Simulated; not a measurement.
# CH₂Al (quartet): inputs that go wrong

3 inputs are run for CH₂Al (quartet) as typed; the log has to tell whether the result can be used and what must change.

Method: the settings change from run to run; program: unnamed code, Gaussian basis.

13 further runs of the same task are left out: 4 that didn't finish, 9 set aside as unsound or not needed.

## Step 1: The system

The geometry is a PBE0/def2-TZVP stationary point (not a proven minimum).

4 atoms, charge 0, spin multiplicity 4.

Atoms are counted from 1 here; the program's logs count them from 0.

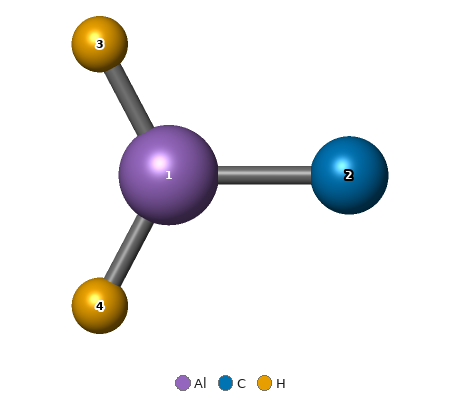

The structure; aluminium purple, carbon blue, hydrogen amber; atoms are numbered from 1 in the order of the file.

Coordinates:

```xyz
4
CH2Al
Al    0.0000    0.0000    0.5276
C     0.0000    0.0000   -1.3972
H     0.0000    1.3990    1.2626
H     0.0000   -1.3990    1.2626
```

## Step 2: Try 1

Input file in.yaml:

```yaml
crystal:
  periodic: [false, false, false]
  atoms:
    - {symbol: Al, position_ang: [0.000000, 0.000000, 0.527635]}
    - {symbol: C, position_ang: [0.000000, 0.000000, -1.397228]}
    - {symbol: H, position_ang: [0.000000, 1.398998, 1.262610]}
    - {symbol: H, position_ang: [0.000000, -1.398998, 1.262610]}
basis:
  gaussian: {orbitals: 6-31G}
correlation: {method: fic_mrcisd_q, electrons: outside_noble_gas, active_space: {window: {electrons: 5, orbitals: 5}}}
magnetization: {spin_polarized: true, initial_magnetization: 3}
```

Run with:

```console
> dft run in.yaml --threads 1 --pin off --events-out ev --progress --plain --max-ram 2393MiB
```

Output:

```text
Error: invalid value for `correlation.active_space`: it starts from restricted Hartree–Fock orbitals; set hamiltonian.xc: hf without magnetization.spin_polarized
```

Run time: 0.03 s. Hardware: 1 thread of Intel Xeon Platinum 8488C, shared host.

**Diagnosis.** The run was refused. An active space is asked on unrestricted orbitals. To mend it, drop spin_polarized: true.

## Step 3: Try 2

Input file in.yaml:

```yaml
crystal:
  periodic: [false, false, false]
  atoms:
    - {symbol: Al, position_ang: [0.000000, 0.000000, 0.527635]}
    - {symbol: C, position_ang: [0.000000, 0.000000, -1.397228]}
    - {symbol: H, position_ang: [0.000000, 1.398998, 1.262610]}
    - {symbol: H, position_ang: [0.000000, -1.398998, 1.262610]}
basis:
  gaussian: {orbitals: "6-31G*"}
magnetization: {spin_polarized: false, initial_magnetization: 3}
correlation: {method: sc_nevpt2, electrons: outside_noble_gas, active_space: {window: {electrons: 6, orbitals: 5}}}
```

Same command.

Output:

```text
Functional definition: HF
  name "HF"
  cite "Fock, Z. Phys. 61, 126 (1930) doi:10.1007/BF01340294"
  parent pbe
  exchange = exact_x
  correlation = 0
372 factors; integrals over basis functions are off by at most 1.1e-3 eV
mean field evaluation 1: about -7639.1262 eV, gradient 9.7e0 eV
mean field evaluation 2: about -7639.1445 eV, gradient 9.8e0 eV
mean field evaluation 4: about -7640.6627 eV, gradient 1.7e0 eV
mean field evaluation 8: about -7640.7406 eV, gradient 4.4e-1 eV
mean field -7640.74473138 eV, -280.7921897956 hartree, gradient 9.1e-6 eV, S^2 3.750000; 0 other end points of the search recorded, 0 dependent functions left out
reference -7640.74473138 eV, -280.7921897956 hartree; 12, 9 occupied and 26, 29 virtual orbitals, 372 factors
Error: 6 electrons in 5 orbitals form no window around the highest filled level of the reference
```

Run time: 0.18 s. Hardware: 1 thread of Intel Xeon Platinum 8488C, shared host.

**Diagnosis.** The run stopped with an error. The active window can't be built from these electrons and orbitals. Fix: choose counts that fit the spin, the electrons and the basis.

## Step 4: Try 3

Input file in.yaml:

```yaml
crystal:
  periodic: [false, false, false]
  atoms:
    - {symbol: Al, position_ang: [0.000000, 0.000000, 0.527635]}
    - {symbol: C, position_ang: [0.000000, 0.000000, -1.397228]}
    - {symbol: H, position_ang: [0.000000, 1.398998, 1.262610]}
    - {symbol: H, position_ang: [0.000000, -1.398998, 1.262610]}
basis:
  gaussian: {orbitals: def2-SVP}
magnetization: {spin_polarized: false, initial_magnetization: 3}
hamiltonian: {pseudopotentials: {relativity: scalar}}
correlation: {method: CCSDT(Q), electrons: outside_noble_gas}
scf: {lower_state_search: full}
```

The command is unchanged.

Output:

```text
Error: YAML parse error: error: line 12 column 23: unknown variant `CCSDT(Q)`, expected one of mp2, rpa, ccsd, ccsd_t, bccd, bccd_t, ccsdt, ccsdt_q, ccsdt_q_b, ccsdtq, fci, sc_nevpt2, fic_nevpt4_sd, fic_mrcisd_q, fic_mrcisd_q_relaxed
  --> <input>:12:23
   |
10 | magnetization: {spin_polarized: false, initial_magnetization: 3}
11 | hamiltonian: {pseudopotentials: {relativity: scalar}}
12 | correlation: {method: CCSDT(Q), electrons: outside_noble_gas}
   |                       ^ unknown variant `CCSDT(Q)`, expected one of mp2, rpa, ccsd, ccsd_t, bccd, bccd_t, ccsdt, ccsdt_q, ccsdt_q_b, ccsdtq, fci, sc_nevpt2, fic_nevpt4_sd, fic_mrcisd_q, fic_mrcisd_q_relaxed
13 | scf: {lower_state_search: full}
   |
```

It took 0.03 s on 1 thread of Intel Xeon Platinum 8488C, shared host.

What is wrong: The run was refused. The method's name isn't one that the program knows. Cure: name one from the list in the message.

## Step 5: How the runs ended

| try | level | ended | cause | time |
| --- | --- | --- | --- | --- |
| 1 | MRCISD+Q(5,5)/6-31G | refused | an active space is asked on unrestricted orbitals | 0.03 s |
| 2 | NEVPT2(6,5)/6-31G* | stopped by an error | the active window can't be built from these electrons and orbitals | 0.18 s |
| 3 | 'CCSDT(Q)'/def2-SVP | refused | the method's name isn't one that the program knows | 0.03 s |

2 refused, 1 stopped by an error.
